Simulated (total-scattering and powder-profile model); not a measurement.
# How small crystallites broaden the lines of CsCoO₂

CsCoO₂ (space group Fd3̄m, No. 227), with a = 8.460 Å (computed by DFT). The lines were simulated for Cu Kα₁ radiation with everything equal but the crystallites: large ones, ones of 100 nm and 30 nm, and ones with a microstrain of 0.4 %. The left panel shows the shape that the simulation gives one line, without its neighbours; the right one shows the widths of all lines.

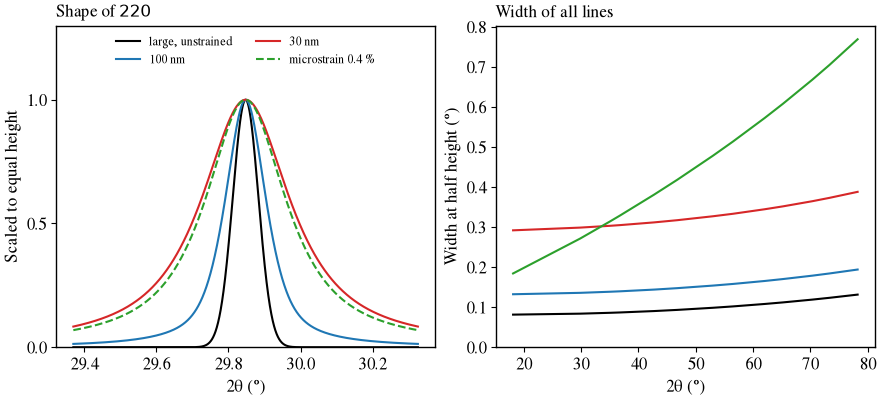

(220) at 29.8° is 0.084° wide for large, unstrained crystallites, which is the instrument's share, and 0.299° for crystallites of 30 nm. Scherrer's formula D = 0.9λ/(β cos θ), with the difference of 0.215° as β, gives 38 nm against the 30 nm put in; the two widths don't simply add, since the instrument's part is Gaussian and that of the size Lorentzian. Microstrain, a spread of the lattice constants, broadens lines by 4ε tan θ and so acts most at high angles (0.184° to 0.769° wide over this range at 0.4 %), while the size broadens them by 1/cos θ, nearly evenly at low angles. That difference tells the two apart. The structure is taken as given: this run doesn't tell whether it is the form that the compound takes at room conditions.
